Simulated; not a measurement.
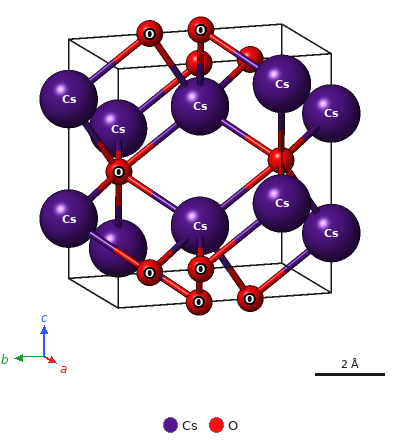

Figure 1. The structure (ball-and-stick view of the cell 2 times as large as that of the calculation, set on its symmetry axes, seen at an oblique angle). An atom can appear more than once, as a periodic image.

**CsO: single-point calculation**

System: CsO (4 atoms in the cell).
Method: DFT LDA, scalar-relativistic, plane waves, PAW, no spin polarisation.

The structure derives from an entry of the Crystallography Open Database. It belongs to a series of runs on one base structure; here: strain +0.025 along x and y, -0.050 along z, atoms carried along. Figures and captions count atoms from 1; the log counts them from 0 in places.

The input:
```yaml
crystal:
  lattice:
    - [-2.215025, 3.295375, 3.570575]
    - [2.215025, -3.295375, 3.570575]
    - [2.215025, 3.295375, -3.570575]
  atoms:
    - { symbol: Cs, position: [0.25, 0.25, 0.0] }
    - { symbol: Cs, position: [0.75, 0.75, 0.0] }
    - { symbol: O, position: [0.62, 0.0, 0.62] }
    - { symbol: O, position: [0.38, 0.0, 0.38] }
basis:
  ecutwfc: 420
kpoints:
  mp_grid: { grid: [8, 8, 8] }
hamiltonian:
  xc: lda
scf:
  occupations: { method: gaussian, width: 0.05 }
output:
  forces: true
  stress: true
  eigenvalues: true
  write_density: true
  write_potential: true
  elf: true
  volumetric_format: npy
```

Hardware: 1 thread of Oxide Virtual Turin-like (Zen 5), 32 GiB of memory available, shared host.

Command:
```bash
dft run input.yaml --threads 1 --pin off --max-ram 2560MiB --backend cpu --events-out ev --progress --plain --runs-dir out
```

Output:
```
Engine: dft, x86_64-unknown-linux-gnu
Pseudopotentials: kind: paw
Pseudopotential: Cs, paw, valence charge 9, recommended cutoff 420 eV (normal), Cs.paw
Pseudopotential: O, paw, valence charge 6, recommended cutoff 420 eV (normal), O.paw
Functional definition: SPW92
  exchange = slater_x
  correlation = pw_c
Crystal: 4 atoms, lattice volume = 104.251 Å³
Basis set: ecut = 420 eV, 2027 PW (Γ)
Bands: 19, of which v1, the nominal top of the filled ones, is band 15 counted from 1 (14 counted from 0)
Symmetry: 8 space group operations
Space group: Immm (ITA 71), of the structure as read, at distance tolerance 4.7e-5 Å
k-points: 95 of 512
Non-local potential: Cs, projectors of the file, l = 0: 3, l = 1: 2, l = 2: 2, l = 3: 2
Non-local potential: O, projectors of the file, l = 0: 2, l = 1: 2, l = 2: 1
PAW form: soft (Blöchl's): semilocal exchange-correlation on the pseudo side does not see the compensation charge
PAW frozen core: Cs, regenerated for the run's functional, and the local potential with it (the file was generated under x = pbe(κ = 0.804, μ = 0.2195149727645171), c = pbe(β = 0.06672455060314922))
PAW frozen core: O, regenerated for the run's functional, and the local potential with it (the file was generated under x = pbe(κ = 0.804, μ = 0.2195149727645171), c = pbe(β = 0.06672455060314922))
PAW one-centre angular grid: Cs, 194 points (default); XC on 64 Gauss nodes
PAW one-centre angular grid: O, 110 points (default); XC on 64 Gauss nodes
Initial density: superposition of atomic densities (neutral atoms: chi_scale 0, normalization atom), corrected by the library's trained network
Initial wavefunctions: pseudopotential atomic-orbital guess
Functional: x = slater, c = lda
SCF iter   1: F=—  HF=-12119.576429 eV  |F-HF|=—  |Δ(HF+E_count)|=         —  Δρ=1.28e-2  dr2=1.78e-1  ethr=1.77e-3  ⟨swp⟩=6.2  Hψ=10304  notcnv=0
preconditioner: auto → none  [insulator: Δε(μ)=1.347 eV  Ē_g=10.847 eV  σ=0.050 eV  W_gap=1.00  n_scr=16 (ndim 8)  ℏωp=18.5 eV  f_vac=0.090  D(μ)=0.00/eV (n_scr^D=0)  ε∞_Penn≈3.9]
SCF iter   2: F=—  HF=-12119.567465 eV  |F-HF|=—  |Δ(HF+E_count)|=   8.96e-3  Δρ=1.15e-2  dr2=1.30e-1  ethr=5.92e-4  ⟨swp⟩=3.0  Hψ=4365  notcnv=0
SCF iter   3: F=—  HF=-12119.534855 eV  |F-HF|=—  |Δ(HF+E_count)|=   3.26e-2  Δρ=1.72e-3  dr2=1.55e-3  ethr=4.32e-4  ⟨swp⟩=2.1  Hψ=2829  notcnv=0
SCF iter   4: F=—  HF=-12119.534510 eV  |F-HF|=—  |Δ(HF+E_count)|=   3.45e-4  Δρ=2.83e-4  dr2=6.09e-5  ethr=5.16e-6  ⟨swp⟩=2.7  Hψ=3474  notcnv=0
SCF iter   5: F=—  HF=-12119.534499 eV  |F-HF|=—  |Δ(HF+E_count)|=   1.13e-5  Δρ=6.06e-5  dr2=2.03e-6  ethr=2.03e-7  ⟨swp⟩=2.3  Hψ=2863  notcnv=0
SCF iter   6: F=—  HF=-12119.534499 eV  |F-HF|=—  |Δ(HF+E_count)|=   2.01e-7  Δρ=1.13e-5  dr2=1.77e-7  ethr=6.77e-9  ⟨swp⟩=2.0  Hψ=3073  notcnv=0
SCF iter   7: F=-12119.534499 eV  HF=-12119.534499 eV  |F-HF|=6.15e-10  |Δ(HF+E_count)|=   4.96e-8  Δρ=3.23e-6  dr2=3.57e-9  ethr=3.33e-10  ⟨swp⟩=8.8  Hψ=12419  notcnv=0
SCF 1 converged in 7 iterations: F = -12119.534499 eV  dr2 = 3.57e-9
  greatest PAW one-centre occupation: 0.928 electrons in one spin orbital (limit 2), on the Cs atom at site 1 (counted from 0), in its partial waves of l = 0
```

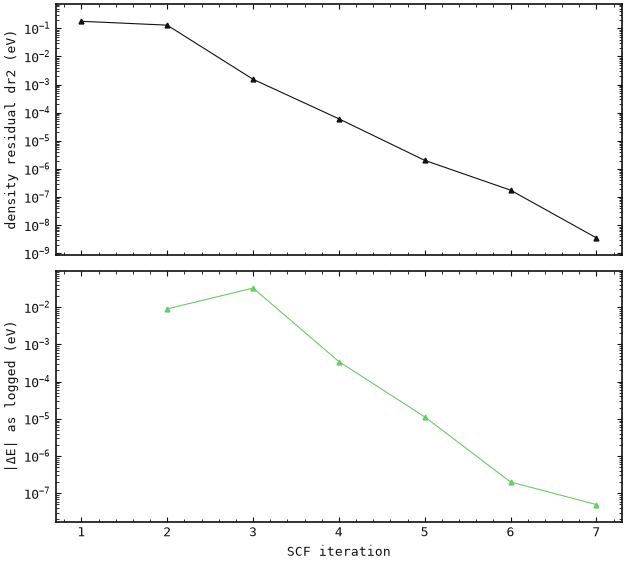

Figure 2. Convergence of the self-consistent field: density residual dr2 and size of the energy change against the SCF iteration. The residual falls at every step.

```
SCF converged after 7 iterations
Free energy (F): -12119.534499 eV
Harris-Foulkes:  -12119.534499 eV  (|F-HF|=6.15e-10)
Internal energy: -12119.534499 eV  (E = F + TS)
E sigma→0 (E₀):  -12119.534499 eV
Fermi energy:    6.966117 eV
--- Per-component energies (eV) ---
  E_band       = -92.488523
  E_kinetic    = 629.647616
  E_local      = -1388.604484  (includes V_loc(G=0)·N_el)
  E_nonlocal   = 165.095557
  E_hartree    = 529.681889
  E_xc         = -491.542250
  E_vxc        = -440.903683  (∫ρ·V_xc dr)
  E_paw        = -10097.685781  (= ΣΔE_a)
  E_vpaw       = -117.091267  (= ΣTr[D̂ρ^β])
  E_aug_tail   = 0.004681  (compensation charges beyond the density's cutoff)
  E_ewald      = -1466.866683
  E_core_change = 0.734955  (= ΣΔE_core)
  E_smearing   = -0.000000  (= −TS)
  E_closure    = 0.000000  (closes the sum)
  Σ components = -12119.534499   (vs F -12119.534499, Δ=0.00e0)
--- Forces (eV/Å), atoms counted from 1 ---
  atom   1  Cs     0.00000000     0.00000000     0.22301313
  atom   2  Cs     0.00000000     0.00000000    -0.22301313
  atom   3  O      0.00000000    -1.78658263     0.00000000
  atom   4  O      0.00000000     1.78658263     0.00000000
  max |Σ_I F_I| component: 2.22e-16 eV/Å
--- Stress (GPa, compression-positive) ---
       -3.227072       0.000000       0.000000
        0.000000      -7.206741       0.000000
        0.000000       0.000000      -0.668681
  P = ⅓ Tr σ = -3.7008 GPa (-37.008 kbar)
--- Band table (eV; the first three rows and the last of 95) ---
  k-point 0: bands = ["-15.7051", "-15.0454", "-12.8748", "-8.0903", "-3.1083", "-2.6980", "-1.9348", "-1.9233", "-1.5482", "-1.3363", "1.2141", "2.7406", "2.7987", "5.3356", "6.1654", "7.9506", "8.0620", "9.3467", "11.0534"]
  k-point 1: bands = ["-15.6675", "-15.0557", "-12.9099", "-8.0893", "-3.1562", "-2.6154", "-2.0013", "-1.9832", "-1.6739", "-1.2833", "1.2376", "2.7578", "2.9083", "5.3526", "6.0803", "7.9505", "8.6454", "9.5031", "10.8253"]
  k-point 2: bands = ["-15.5718", "-15.0802", "-12.9996", "-8.0873", "-3.2545", "-2.5837", "-2.2796", "-1.9536", "-1.7800", "-1.1747", "1.2884", "2.8396", "3.1273", "5.4052", "5.8386", "8.2828", "9.3680", "9.9437", "10.1866"]
  k-point 94: bands = ["-15.3878", "-15.2537", "-13.0694", "-8.2393", "-3.2453", "-2.5815", "-2.5269", "-1.4460", "-1.2543", "-1.0015", "1.3218", "2.6134", "3.1503", "5.6122", "5.6474", "8.4346", "8.9452", "10.2026", "10.4510"]
```

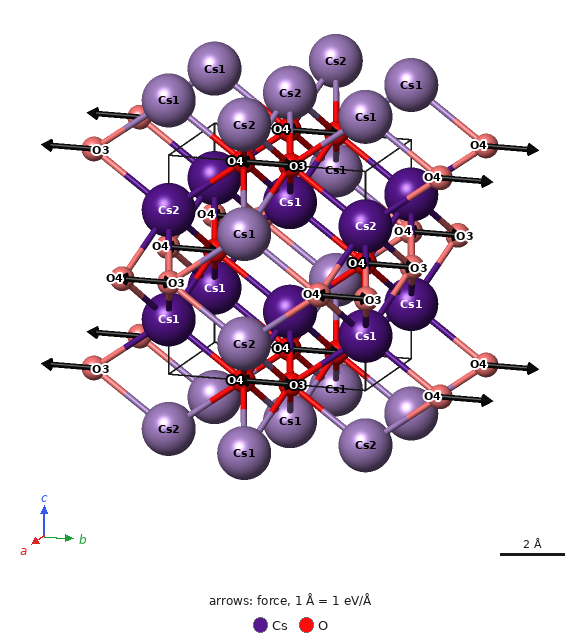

Figure 3. Forces on the atoms as black arrows (ball-and-stick view of the cell 2 times as large as that of the calculation, set on its symmetry axes, seen slightly off an axis; neighbours outside the cell are drawn fainter; atoms are numbered from 1 in the order of the input). The largest act on O3, O4 (1.79 eV/Å). The geometry is not a stationary point of this energy.

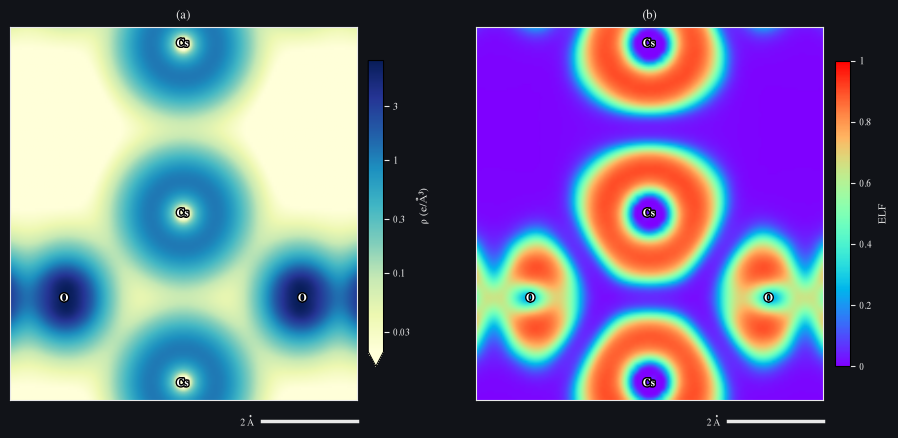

Figure 4. (a) valence electron density; (b) ELF on the (100) plane of the conventional cell. Away from the nuclei the density in this plane falls to 0.004 e/Å³ at its lowest. The strong features right at Cs lie inside the PAW spheres (semicore, d or f shells) and say nothing about bonding. The fields are those of the smooth PAW valence density.

Summary:

```tsv
quantity	value
outcome	converged
space group (tolerance 0.01 Å)	Immm (71)
electrons treated	30
free energy	−12119.5345 eV
Fermi energy	6.966 eV
gap on the k-point mesh	1.60 eV
pressure	−3.70 GPa
largest force (length of the vector)	1.787 eV/Å
wall time	5.5 s
peak memory	0.47 GiB
```
